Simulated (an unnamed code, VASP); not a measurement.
# Cross-check of CsI between VASP and the unnamed code, part 2 of 2

One calculation is typed for both programs; each brings its own data sets and cutoff. How far apart do they land?

VASP 6.6.1 and the unnamed code.

So far: Starting point; VASP: band structure, HSE06, spin-orbit coupling.

### 3. The unnamed code: band structure, HSE06, spin-orbit coupling

Level of this step: the unnamed code beside VASP: Kohn-Sham DFT, plane waves, HSE06, spin-orbit coupling (unnamed code).

The unnamed code runs on its fully relativistic PAW (standard-fr) files.

The same cell, functional, mesh and smearing now go to the unnamed code, which takes its cutoff from its data sets.

File input.yaml:

```yaml
crystal:
  lattice:
    - [4.5667, 0.0, 0.0]
    - [0.0, 4.5667, 0.0]
    - [0.0, 0.0, 4.5667]
  atoms:
    - { symbol: Cs, position: [0.0, 0.0, 0.0] }
    - { symbol: I, position: [0.5, 0.5, 0.5] }
hamiltonian:
  xc: { exchange: pbe, correlation: pbe, exx: { coeff: 0.25, omega: 0.2 } }
  pseudopotentials: { kind: paw_fr }
magnetization:
  noncollinear: true
  spin_orbit: true
kpoints:
  mp_grid: { grid: [3, 3, 3] }
  band_path:
    path:
      - [0.0, 0.0, 0.0]
      - [0.0, 0.27778, 0.0]
      - [0.0, 0.5, 0.0]
      - [0.33333, 0.5, 0.0]
      - [0.44444, 0.44444, 0.0]
      - [0.16667, 0.16667, 0.0]
      - [0.11111, 0.11111, 0.11111]
      - [0.38889, 0.38889, 0.38889]
      - [0.38889, 0.5, 0.38889]
      - [0.05556, 0.5, 0.05556]
      - [0.5, 0.5, 0.16667]
      - [0.5, 0.5, 0.5]
    npoints: 1
scf:
  occupations: { method: gaussian, width: 0.03 }
  n_extra_bands: 14
output:
  forces: true
  stress: true
  eigenvalues: true
```

Command:

```sh
dft run input.yaml --threads 4 --pin off --max-ram 9216MiB --backend cpu --events-out ev --progress --plain --runs-dir out
```

Numbers of over 12 decimals in the logs are rounded to 6 here.

The program printed:

```text
Warning: output.stress: scf.convergence.dr2_threshold = 1e-7 eV (the SCF's general default) is looser than the 2e-10 eV advised for a printed stress (1e-10 eV for each atom of the cell: 2). What an SCF threshold leaves in a stress goes as its square root, and in the free energy as the threshold itself, and one threshold admits the most on a small cell: [figures from the program's tests cut] Set scf.convergence.dr2_threshold to 2e-10 eV or tighter. The threshold is an SCF's pass mark: one that does not reach it within its budget of iterations ends unconverged, or closes short of it on a stop that the run arms, and scf.convergence.dr2_threshold's page says what that costs each kind of run
Warning: output.stress: scf.exx.energy_threshold = 1e-6 eV is looser than the 2e-8 eV advised for a stress under a hybrid functional (1e-8 eV for each atom of the cell: 2). Every SCF of the exchange loop can meet its threshold on dr2 while the loop round them stops early: no threshold on dr2 bounds what that leaves in the stress. Set scf.exx.energy_threshold to 2e-8 eV or tighter. The threshold is the loop's pass mark: a loop that does not reach it within its budget of cycles ends unconverged, and scf.exx.energy_threshold's page has the law
scf.n_extra_bands = 14 over 26 filled bands (N_el = 26.0): the run solves 40 bands
Engine: dft, aarch64-unknown-linux-gnu
Pseudopotentials: kind: paw_fr
Pseudopotential: Cs, paw_fr, valence charge 9, recommended cutoff 420 eV (normal), Cs.paw#standard-fr
Pseudopotential: I, paw_fr, valence charge 17, recommended cutoff 420 eV (normal), I.paw#standard-fr
Functional definition: unnamed
  parameter a_1 = 0.25
  parameter omega_1 = 0.2/angstrom
  exchange = pbe_x + (-a_1)*pbe_x_sr(omega_1) + a_1*exact_x_sr(omega_1)
  correlation = pbe_c
non-collinear run that drives no moment, with spin-orbit: no starting moment large enough to seed its density (crystal.atoms[].spin), no starting occupations that ask for one, no magnetisation constraint and no magnetic field, so the semilocal B_xc is pinned to zero
Crystal: 2 atoms, lattice volume = 95.237 Å³
Basis set: ecut = 420 eV, 1863 PW (Γ), exchange–correlation on 64×64×64 points (8 copies of the dense FFT grid, shifted against one another)
Bands: 40, of which v1, the nominal top of the filled ones, is band 26 counted from 1 (25 counted from 0)
Symmetry: 48 space group operations + 48 with time reversal
Magnetic group: BNS 221.93 (UNI 1595), of the structure as read, at distance tolerance 4.6e-5 Å
k-points: 4 of 27
Projection manifold: j_resolved (fully-relativistic pseudo-atomic orbitals)
Non-local potential: Cs, projectors of the file, l = 0: 3, l = 1: 4, l = 2: 4, l = 3: 4
Non-local potential: I, projectors of the file, l = 0: 2, l = 1: 4, l = 2: 4, l = 3: 4
PAW form: soft (Blöchl's): semilocal exchange-correlation on the pseudo side does not see the compensation charge
PAW frozen core: Cs, regenerated for the run's functional, and the local potential with it (the file was generated under x = pbe(κ = 0.804, μ = 0.219515), c = pbe(β = 0.066725))
PAW frozen core: I, regenerated for the run's functional, and the local potential with it (the file was generated under x = pbe(κ = 0.804, μ = 0.219515), c = pbe(β = 0.066725))
PAW one-centre angular grid: Cs, 194 points (default); XC on 96 Gauss nodes
PAW one-centre angular grid: I, 590 points (default); XC on 205 of its mesh's 2799 points in the sphere
Initial density: superposition of atomic densities (chi_scale 0.1, normalization cell, long waves kept (reshape's long-wave potential 0.00 eV rms))
Initial wavefunctions: pseudopotential atomic-orbital guess
Functional: x = pbe(κ = 0.804, μ = 0.219515), c = pbe(β = 0.066725), warm-up for x = pbe(κ = 0.804, μ = 0.219515) + 0.25 (exact − pbe) at short range (hse, ω = 0.2 Å⁻¹), c = pbe(β = 0.066725)
SCF iter   1: F=—  HF=-13195.133596 eV  |F-HF|=—  |Δ(HF+E_count)|=         —  Δρ=3.42e-2  dr2=2.88e0  dr2_m=0.00e0 (ungated)  ethr=1.00e-1  |M|=0.00e0 ∫|m|=0.00e0 μB  |m|>n=0.0e0 m-floor=0.0e0 τ_xc=0.0e0  β_m=0.30  ⟨swp⟩=7.8  Hψ=640  notcnv=0
preconditioner: auto → none  [insulator: Δε(μ)=2.202 eV  Ē_g=11.552 eV  σ=0.030 eV  W_gap=1.00  n_scr=18 (ndim 8)  ℏωp=14.2 eV  f_vac=0.000  D(μ)=0.00/eV (n_scr^D=0)]
SCF iter   2: F=—  HF=-13194.105448 eV  |F-HF|=—  |Δ(HF+E_count)|=    1.03e0  Δρ=1.30e-2  dr2=3.21e-1  dr2_m=0.00e0 (ungated)  ethr=1.11e-2  |M|=0.00e0 ∫|m|=0.00e0 μB  |m|>n=0.0e0 m-floor=0.0e0 τ_xc=0.0e0  β_m=0.37  ⟨swp⟩=5.0  Hψ=436  notcnv=0  defer=4
iter 3 solved again at ethr=5.91e-5 eV; its pass at ethr=1.23e-3 eV (dr2=1.54e-2 eV) is discarded
SCF iter   3: F=—  HF=-13194.000481 eV  |F-HF|=—  |Δ(HF+E_count)|=   1.05e-1  Δρ=4.39e-3  dr2=1.56e-2  dr2_m=0.00e0 (ungated)  ethr=5.91e-5  |M|=0.00e0 ∫|m|=0.00e0 μB  |m|>n=0.0e0 m-floor=0.0e0 τ_xc=0.0e0  β_m=0.54  ⟨swp⟩=4.2  Hψ=880  notcnv=0  defer=6
SCF iter   4: F=—  HF=-13194.008507 eV  |F-HF|=—  |Δ(HF+E_count)|=   8.03e-3  Δρ=1.24e-3  dr2=1.54e-3  dr2_m=0.00e0 (ungated)  ethr=5.91e-5  |M|=0.00e0 ∫|m|=0.00e0 μB  |m|>n=0.0e0 m-floor=0.0e0 τ_xc=0.0e0  β_m=0.60  ⟨swp⟩=3.2  Hψ=424  notcnv=0
[...]
Exchange kernel: α = 0.2500, screened, ω = 0.2000 Å⁻¹, Wigner–Seitz truncation, v(0) = 1085.4746 eV·Å³, q-mesh 3×3×3, nearest image of the exchange supercell L = 13.70 Å, pair-density grid 20×20×20, without the augmentation charges, whose exchange is taken in its separable form by FFT convolution over the k-point mesh (sized by the pseudopotential files, 30×30×30 at the most), smooth part of the exact exchange by density-matrix convolution
Frozen-core exchange: fock
SCF iter   1: F=—  HF=-13192.691374 eV  |F-HF|=—  |Δ(HF+E_count)|=         —  Δρ=1.44e-3  dr2=3.36e-3  dr2_m=0.00e0 (ungated)  ethr=2.17e-6  |M|=0.00e0 ∫|m|=0.00e0 μB  |m|>n=0.0e0 m-floor=0.0e0 τ_xc=0.0e0  β_m=0.30  ⟨swp⟩=8.8  Hψ=834  notcnv=0
preconditioner: auto → none  [insulator: Δε(μ)=4.643 eV  Ē_g=13.309 eV  σ=0.030 eV  W_gap=1.00  n_scr=18 (ndim 8)  ℏωp=14.2 eV  f_vac=0.018  D(μ)=0.00/eV (n_scr^D=0)]
SCF iter   2: F=—  HF=-13192.690726 eV  |F-HF|=—  |Δ(HF+E_count)|=   6.48e-4  Δρ=7.28e-4  dr2=7.28e-4  dr2_m=0.00e0 (ungated)  ethr=2.17e-6  |M|=0.00e0 ∫|m|=0.00e0 μB  |m|>n=0.0e0 m-floor=0.0e0 τ_xc=0.0e0  β_m=0.64  ⟨swp⟩=3.5  Hψ=408  notcnv=0
SCF iter   3: F=—  HF=-13192.693008 eV  |F-HF|=—  |Δ(HF+E_count)|=   2.28e-3  Δρ=2.04e-4  dr2=3.63e-5  dr2_m=0.00e0 (ungated)  ethr=2.02e-6  |M|=0.00e0 ∫|m|=0.00e0 μB  |m|>n=0.0e0 m-floor=0.0e0 τ_xc=0.0e0  β_m=0.64  ⟨swp⟩=4.0  Hψ=388  notcnv=0
SCF iter   4: F=—  HF=-13192.693006 eV  |F-HF|=—  |Δ(HF+E_count)|=   1.66e-6  Δρ=5.60e-5  dr2=3.45e-6  dr2_m=0.00e0 (ungated)  ethr=1.01e-7  |M|=0.00e0 ∫|m|=0.00e0 μB  |m|>n=0.0e0 m-floor=0.0e0 τ_xc=0.0e0  β_m=0.79  ⟨swp⟩=2.8  Hψ=280  notcnv=0
SCF iter   5: F=-13192.693028 eV  HF=-13192.693028 eV  |F-HF|=2.88e-8  |Δ(HF+E_count)|=   2.17e-5  Δρ=1.81e-5  dr2=2.03e-7  dr2_m=0.00e0 (ungated)  ethr=5.65e-9  |M|=0.00e0 ∫|m|=0.00e0 μB  |m|>n=0.0e0 m-floor=0.0e0 τ_xc=0.0e0  ⟨swp⟩=4.2  Hψ=514  notcnv=0
SCF 2 stopped early in 5 iterations: F = -13192.693028 eV  dr2 = 2.03e-7
hybrid outer 1: dexx = +2.358e-3 eV, tail = 6.93e-6 eV
Projection manifold: j_resolved (fully-relativistic pseudo-atomic orbitals)
Exchange kernel: α = 0.2500, screened, ω = 0.2000 Å⁻¹, Wigner–Seitz truncation, v(0) = 1085.4746 eV·Å³, q-mesh 3×3×3, nearest image of the exchange supercell L = 13.70 Å, pair-density grid 20×20×20, without the augmentation charges, whose exchange is taken in its separable form by FFT convolution over the k-point mesh (sized by the pseudopotential files, 30×30×30 at the most), smooth part of the exact exchange by density-matrix convolution
Frozen-core exchange: fock
SCF iter   1: F=—  HF=-13192.693044 eV  |F-HF|=—  |Δ(HF+E_count)|=         —  Δρ=2.21e-5  dr2=6.53e-7  dr2_m=0.00e0 (ungated)  ethr=1.33e-7  |M|=0.00e0 ∫|m|=0.00e0 μB  |m|>n=0.0e0 m-floor=0.0e0 τ_xc=0.0e0  β_m=0.30  ⟨swp⟩=5.8  Hψ=420  notcnv=0
preconditioner: auto → none  [insulator: Δε(μ)=4.649 eV  Ē_g=13.312 eV  σ=0.030 eV  W_gap=1.00  n_scr=18 (ndim 8)  ℏωp=14.2 eV  f_vac=0.027  D(μ)=0.00/eV (n_scr^D=0)]
SCF iter   2: F=—  HF=-13192.693043 eV  |F-HF|=—  |Δ(HF+E_count)|=   2.45e-7  Δρ=9.66e-6  dr2=4.95e-8  dr2_m=0.00e0 (ungated)  ethr=2.36e-9  |M|=0.00e0 ∫|m|=0.00e0 μB  |m|>n=0.0e0 m-floor=0.0e0 τ_xc=0.0e0  β_m=0.65  ⟨swp⟩=3.0  Hψ=296  notcnv=0
SCF iter   3: F=—  HF=-13192.693043 eV  |F-HF|=—  |Δ(HF+E_count)|=   9.75e-8  Δρ=5.30e-6  dr2=4.60e-8  dr2_m=0.00e0 (ungated)  ethr=1.63e-10  |M|=0.00e0 ∫|m|=0.00e0 μB  |m|>n=0.0e0 m-floor=0.0e0 τ_xc=0.0e0  β_m=0.65  ⟨swp⟩=4.2  Hψ=458  notcnv=0  defer=2
SCF iter   4: F=-13192.693043 eV  HF=-13192.693043 eV  |F-HF|=4.71e-9  |Δ(HF+E_count)|=   2.24e-8  Δρ=1.27e-6  dr2=5.13e-9  dr2_m=0.00e0 (ungated)  ethr=1.63e-10  |M|=0.00e0 ∫|m|=0.00e0 μB  |m|>n=0.0e0 m-floor=0.0e0 τ_xc=0.0e0  ⟨swp⟩=3.0  Hψ=340  notcnv=0
SCF 3 converged in 4 iterations: F = -13192.693043 eV  dr2 = 5.13e-9
  Residual-converged pass: ⟨swp⟩=3.0  Hψ=290  notcnv=0  max |occ|·‖R‖ = 2.1e-6 eV (tolerance 2.4e-6 eV)  dr2=5.00e-9  dr2_m=0.00e0 (ungated)  dr2_onsite=4.95e-10  max |Δocc| = 0.0e0
hybrid outer 2: dexx = +9.087e-8 eV, tail = 1.44e-8 eV, Δε = 2.45e-3 eV (about 1.34e-4 eV left of the loop's levels)
NSCF: frozen V_eff on 12 k-points
hybrid SCF converged: 2 outer / 9 inner (+5 warm-up), last move |dexx| = 9.09e-8 eV, tail = 1.44e-8 eV
Magnetization: |M| = 0.0000 μB,  M = (+0.0000, +0.0000, +0.0000) μB
Absolute magnetization: 0.0000 μB (∫|m|)
  site 0: m = (+0.0000, +0.0000, +0.0000) μB, |m| = 0.0000 μB  (R = 1.63 Å)
  site 1: m = (+0.0000, +0.0000, +0.0000) μB, |m| = 0.0000 μB  (R = 1.63 Å)
Free energy (F): -13192.693043 eV
Frozen-core exchange: fock
Harris-Foulkes:  -13192.693043 eV  (|F-HF|=4.71e-9)
Internal energy: -13192.693043 eV  (E = F + TS)
E sigma→0 (E₀):  -13192.693043 eV
Fermi energy:    5.876962 eV
--- Per-component energies (eV) ---
  E_band       = -482.561033
  E_kinetic    = 332.057277
  E_local      = -2448.755507  (includes V_loc(G=0)·N_el)
  E_nonlocal   = -59.576628
  E_hartree    = 1219.251741
  E_xc         = -243.471347
  E_vxc        = -205.291609  (∫ρ·V_xc dr)
  E_exx        = -66.846841  (= α·E_x^exact, valence–valence)
  E_paw        = -9882.858484  (= ΣΔE_a)
  E_vpaw       = -405.807482  (= ΣTr[D̂ρ^β])
  E_aug_tail   = 0.000005  (compensation charges beyond the density's cutoff)
  E_ewald      = -2041.990108
  E_core_change = -0.503152  (= ΣΔE_core)
  E_smearing   = -0.000000  (= −TS)
  E_closure    = 0.000000  (closes the sum)
  Σ components = -13192.693043   (vs F -13192.693043, Δ=1.82e-12)
--- Forces (eV/Å), atoms counted from 1 ---
  atom   1  Cs     0.00000000     0.00000000     0.00000000
  atom   2  I      0.00000000    -0.00000000     0.00000000
  max |Σ_I F_I| component: 2.08e-27 eV/Å
--- Stress (GPa, compression-positive) ---
        0.628371      -0.000000       0.000000
       -0.000000       0.628371       0.000000
        0.000000       0.000000       0.628371
  P = ⅓ Tr σ = 0.6284 GPa (6.284 kbar)
--- Band table (eV) ---
  k-point 0: bands = [... 22 lower, 3.5527, 3.5527, 3.5527, 3.5527, 8.2011, 8.2011, 8.4550, 8.4550, ... 10 higher]
  k-point 1: bands = [... 22 lower, 2.8979, 2.8979, 3.4172, 3.4172, 9.1206, 9.1206, 9.9646, 9.9646, ... 10 higher]
  k-point 2: bands = [... 22 lower, 2.6369, 2.6369, 3.3413, 3.3413, 9.1037, 9.1037, 9.6741, 9.6741, ... 10 higher]
  k-point 3: bands = [... 22 lower, 2.5194, 2.5194, 2.6240, 2.6240, 10.0410, 10.0410, 10.6602, 10.6602, ... 10 higher]
```

Elapsed: 98 s, on 4 threads of Arm Neoverse V2, shared host; peak memory 1.4 GiB; 5.7 min of CPU time.

In the SCF lines HF is the Harris–Foulkes energy and dr2 the Hartree energy of the density residual, in eV; the loop may stop once dr2 is under the threshold and the program's other checks hold. Hψ counts applications of the Hamiltonian.

### 4. Side by side

Known differences besides the PAW data sets themselves: spin-orbit coupling enters by fully relativistic files in the unnamed code and inside the spheres in VASP; exact exchange at q = 0 is treated differently, which shows on coarse meshes; VASP keeps PBE cores, the unnamed code makes them for the functional; the data sets hold 26 valence electrons in the unnamed code (fully relativistic PAW (standard-fr) files) and 16 in VASP; the cutoff is 420 eV in the unnamed code and 350 eV in VASP; VASP takes a coarser grid for exact exchange (PRECFOCK = Fast). Total energies have different zeros and are not compared.

Compared:

```
                     quantity  unnamed  VASP  difference
gap over the path points (eV)   4.648  4.641      +0.007
```

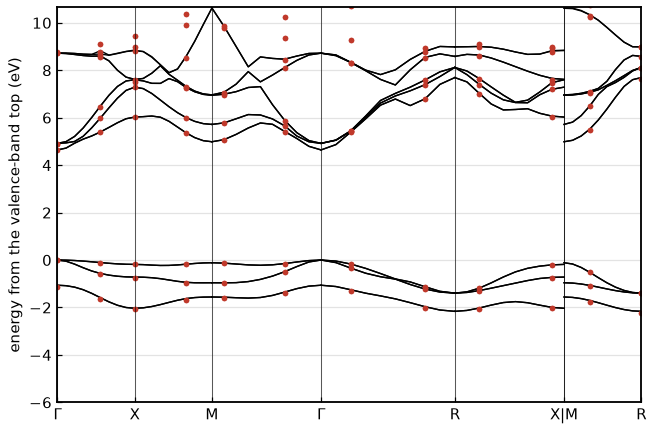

Bands from VASP (lines) and levels from the unnamed code (dots). Dots without a line are higher empty bands that the VASP plot leaves out.

Levels at points of the path, from each program's valence-band top (eV; 8 filled, then empty):

```
k (reciprocal lattice)                                                                        unnamed                                                                           VASP
     0.000 0.000 0.000      -7.28 -7.28 -1.13 -1.13 0.00 0.00 0.00 0.00 4.65 4.65 4.90 4.90 4.90 4.90      -7.29 -7.29 -1.06 -1.06 0.00 0.00 0.00 0.00 4.64 4.64 4.92 4.92 4.92 4.92
     0.000 0.278 0.000  -7.23 -7.23 -1.63 -1.63 -0.58 -0.58 -0.10 -0.10 5.38 5.38 5.98 5.98 6.46 6.46  -7.24 -7.24 -1.59 -1.59 -0.57 -0.57 -0.11 -0.11 5.40 5.40 5.98 5.98 6.49 6.49
     0.000 0.500 0.000  -7.20 -7.20 -2.07 -2.07 -0.74 -0.74 -0.18 -0.18 6.01 6.01 7.29 7.29 7.50 7.50  -7.21 -7.21 -2.03 -2.03 -0.72 -0.72 -0.18 -0.18 6.03 6.03 7.29 7.29 7.60 7.60
     0.333 0.500 0.000  -7.30 -7.30 -1.67 -1.67 -0.95 -0.95 -0.18 -0.18 5.35 5.35 6.00 6.00 7.25 7.25  -7.31 -7.31 -1.63 -1.63 -0.94 -0.94 -0.18 -0.18 5.36 5.36 6.00 6.00 7.27 7.27
     0.444 0.444 0.000  -7.31 -7.31 -1.62 -1.62 -0.97 -0.97 -0.14 -0.14 5.06 5.06 5.78 5.78 6.97 6.97  -7.32 -7.32 -1.57 -1.57 -0.96 -0.96 -0.13 -0.13 5.07 5.07 5.78 5.78 6.99 6.99
     0.167 0.167 0.000  -7.25 -7.25 -1.41 -1.41 -0.50 -0.50 -0.15 -0.15 5.40 5.40 5.66 5.66 5.87 5.87  -7.26 -7.26 -1.35 -1.35 -0.49 -0.49 -0.15 -0.15 5.42 5.42 5.66 5.66 5.89 5.89
     0.111 0.111 0.111  -7.26 -7.26 -1.31 -1.31 -0.34 -0.34 -0.17 -0.17 5.38 5.38 5.43 5.43 5.43 5.43  -7.27 -7.27 -1.25 -1.25 -0.34 -0.34 -0.17 -0.17 5.39 5.39 5.43 5.43 5.45 5.45
     0.389 0.389 0.389  -7.54 -7.54 -2.02 -2.02 -1.23 -1.23 -1.13 -1.13 6.78 6.78 7.37 7.37 7.58 7.58  -7.54 -7.54 -1.97 -1.97 -1.22 -1.22 -1.13 -1.13 6.80 6.80 7.39 7.39 7.59 7.59
     0.389 0.500 0.389  -7.53 -7.53 -2.08 -2.08 -1.29 -1.29 -1.19 -1.19 7.01 7.01 7.39 7.39 7.64 7.64  -7.54 -7.54 -2.03 -2.03 -1.29 -1.29 -1.19 -1.19 7.03 7.03 7.41 7.41 7.65 7.65
     0.056 0.500 0.056  -7.21 -7.21 -2.03 -2.03 -0.75 -0.75 -0.20 -0.20 6.05 6.05 7.20 7.20 7.45 7.45  -7.22 -7.22 -2.00 -2.00 -0.73 -0.73 -0.20 -0.20 6.07 6.07 7.20 7.20 7.47 7.47
```

Among the levels compared (up to four filled and three empty ones at each point), filled levels agree within 66 meV and empty ones within 95 meV.

### 5. Summary of results

* difference in gap over the path points (band structure, HSE06, spin-orbit coupling): 0.0074 eV

**Reading.** The difference in gap over the path points is 0.0074 eV (band structure, HSE06, spin-orbit coupling), within the 0.08 eV picked in this series as the mark of a large difference. How closely two codes agree says nothing of how well the functional describes the real material.

[Lines on the potential files, build, host, timing and source positions are cut from VASP's logs without a mark.]

[Logs are printed without paths, hosts, clocks, repeated set-up lines and the standing remarks that a program may print on its own settings, such as how far it seeks lower states.]

[Hosts, paths, dates, database ids (printed as entryN), source tags and the programs' standing remarks are cut or masked in the printed files.]
